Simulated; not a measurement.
# TaNi3: relaxation and set-up runs

Aim: relax TaNi3, then run the references that a scan would need.

Program: an electronic-structure code. Level of theory: DFT PBEsol, scalar-relativistic, plane waves, PAW. These are calculated values, not measurements.

### Step 1. The system as given

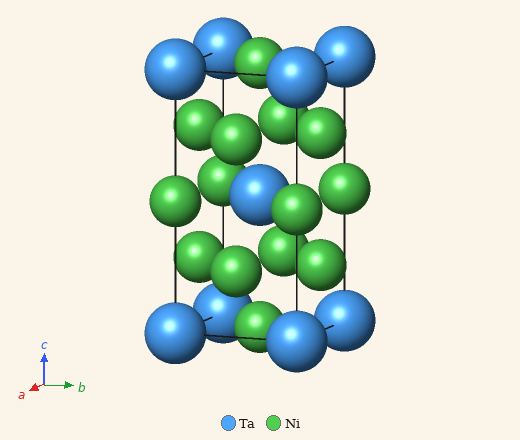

Start, viewed slightly off an axis; tantalum blue, nickel green. Atoms on the faces are drawn again on the opposite ones. The cell drawn here is the conventional one.

As a file:

```cif
data_structure
_symmetry_space_group_name_H-M 'I4/mmm'
_symmetry_Int_Tables_number 139
_cell_length_a 3.6270
_cell_length_b 3.6270
_cell_length_c 7.4550
_cell_angle_alpha 90.000
_cell_angle_beta 90.000
_cell_angle_gamma 90.000
_cell_volume 98.07
loop_
_atom_site_label
_atom_site_type_symbol
_atom_site_symmetry_multiplicity
_atom_site_Wyckoff_symbol
_atom_site_fract_x
_atom_site_fract_y
_atom_site_fract_z
_atom_site_occupancy
Ta1 Ta 2 a 0.00000 0.00000 0.00000 1
Ni1 Ni 4 d 0.00000 0.50000 0.25000 1
Ni2 Ni 2 b 0.50000 0.50000 0.00000 1
```

Source of the structure: the Crystallography Open Database.

### Step 2. Probe: one point at the start

The input, input.yaml:

```yaml
crystal:
  lattice:
    - [-1.8135, 1.8135, 3.7275]
    - [1.8135, -1.8135, 3.7275]
    - [1.8135, 1.8135, -3.7275]
  atoms:
    - { symbol: Ta, position: [0.0, 0.0, 0.0] }
    - { symbol: Ni, position: [0.75, 0.25, 0.5], spin: 2.0 }
    - { symbol: Ni, position: [0.25, 0.75, 0.5], spin: 2.0 }
    - { symbol: Ni, position: [0.5, 0.5, 0.0], spin: 2.0 }
basis:
  ecutwfc: 520.0
kpoints:
  mp_grid: { grid: [8, 8, 8] }
hamiltonian:
  xc: pbesol
  pseudopotentials: { kind: paw }
scf:
  occupations: { method: gaussian, width: 0.1 }
  lower_state_search: "off"
output:
  forces: true
  stress: true
  eigenvalues: true
  populations: true
magnetization:
  spin_polarized: true
```

The run is started by

```console
dft run input.yaml --threads 4 --pin off --max-ram 8192MiB --backend cpu --events-out ev --progress --plain --runs-dir out
```

The program printed, cut to the lines that bear on the results:

```text
Warning: RAYON_NUM_THREADS=4 ignored (pool sized by the plan → 4); use --threads N
[...]
Pseudopotentials: kind: paw
Pseudopotential: Ta, paw, valence charge 13, recommended cutoff 420 eV (normal), Ta.paw
Pseudopotential: Ni, paw, valence charge 18, recommended cutoff 420 eV (normal), Ni.paw
Functional definition: PBEsol
[...]
Crystal: 4 atoms, lattice volume = 49.036 Å³
Basis set: ecut = 520 eV, 1345 PW (Γ), exchange–correlation on 72×72×72 points (8 copies of the dense FFT grid, shifted against one another)
Bands: 44, of which v1, the nominal top of the filled ones, is band 34 counted from 1 (33 counted from 0)
Symmetry: 16 space group operations
Space group: I4/mmm (ITA 139), of the structure as read, at distance tolerance 3.7e-5 Å
Magnetic group: BNS 139.531 (UNI 1191), of the structure as read, at distance tolerance 3.7e-5 Å
k-points: 59 of 512
[...]
WARN: the starting moments were not kept: the SCF closed with an absolute magnetisation of 7.9e-6 μB, where they sum to 6 μB in size (3 sites). That is at most 0.1 of that sum. Measured as dr2_m measures the in/out step, that magnetisation stands 7.0e-12 eV from none, at or under the [...]
Free energy (F): -27222.952562 eV
[...]
E sigma→0 (E₀):  -27222.947922 eV
Entropy (-TS):   -0.009280 eV (-2.320 meV/atom)
Fermi energy:    19.118750 eV
[...]
--- Forces (eV/Å), atoms counted from 1 ---
  atom   1  Ta     0.00000000     0.00000000    -0.00000000
  atom   2  Ni    -0.00000000     0.00000000     0.00000000
  atom   3  Ni    -0.00000000     0.00000000     0.00000000
  atom   4  Ni     0.00000000     0.00000000    -0.00000000
[...]
--- Stress (GPa, compression-positive) ---
       -6.883196       0.000000       0.000000
        0.000000      -6.883196      -0.000000
        0.000000       0.000000      -6.674737
  P = ⅓ Tr σ = -6.8137 GPa (-68.137 kbar)
--- Band table (eV; the first three rows and the last of 118) ---
[...]
--- Löwdin populations: 4 sites ---
  site symbol       q [e]    m [muB]
     0     Ta     13.0394     0.0000
     1     Ni     17.7122    -0.0000
     2     Ni     17.7122    -0.0000
     3     Ni     17.7728    -0.0000
  spilling = 0.011395 (of n_electrons = 67.000000)
```

Wall time 19 s (4 threads of Arm Neoverse N1, shared host); peak memory 0.57 GiB.

Per atom:

```tsv
atom	Löwdin electrons
Ta1	13.04
Ni2	17.71
Ni3	17.71
Ni4	17.77
```

The Löwdin counts miss 0.76 of the 67 electrons, which the atomic orbitals do not span, so they are no charges.

From the probe: pressure -6.8 GPa, largest force 0.00 eV/Å, gap on this mesh none (metal). By this gap the next run takes a mesh of 16×16×16.

[end of part 1 of 2]
